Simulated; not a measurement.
# Counting the atoms in a cell of Mg

Mg (space group Fm3̄m, No. 225), with a = 4.495 Å. This is the relaxed structure, by PBEsol.

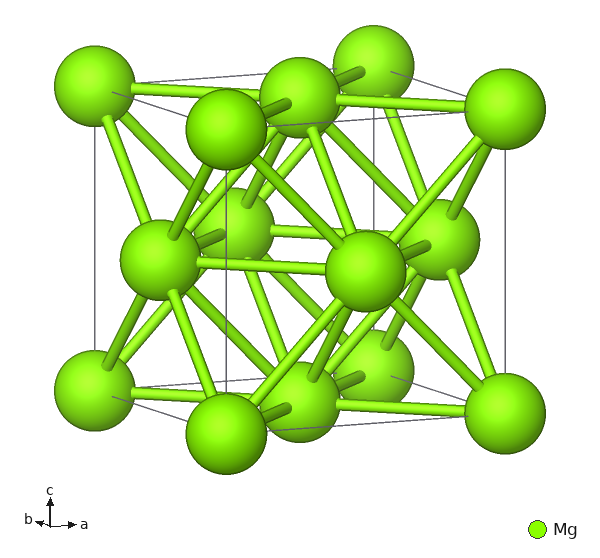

The picture shows more atoms than one cell owns: a corner is shared by eight cells, an edge by four and a face by two. That gives:

```
element        place  drawn  share of each  atoms
     Mg  at a corner      8            1/8      1
     Mg    on a face      6            1/2      3
```

So the cell holds 4 Mg.

Its volume is 90.80 Å³ and the atoms in it weigh 97.22 u, so the density is 97.22 × 1.6605 / 90.80 = 1.78 g/cm³.

Mg normally takes another structure (P6₃/mmc).

The underlying crystal structure is not the ambient form of Mg, or its cell was measured under non-ambient conditions.

The run (cell relaxation, PBEsol, Mg, 1 atom, k-mesh 14×14×14, cutoff 420 eV) took 1.3 s on 4 threads of Arm Neoverse V2, shared host.
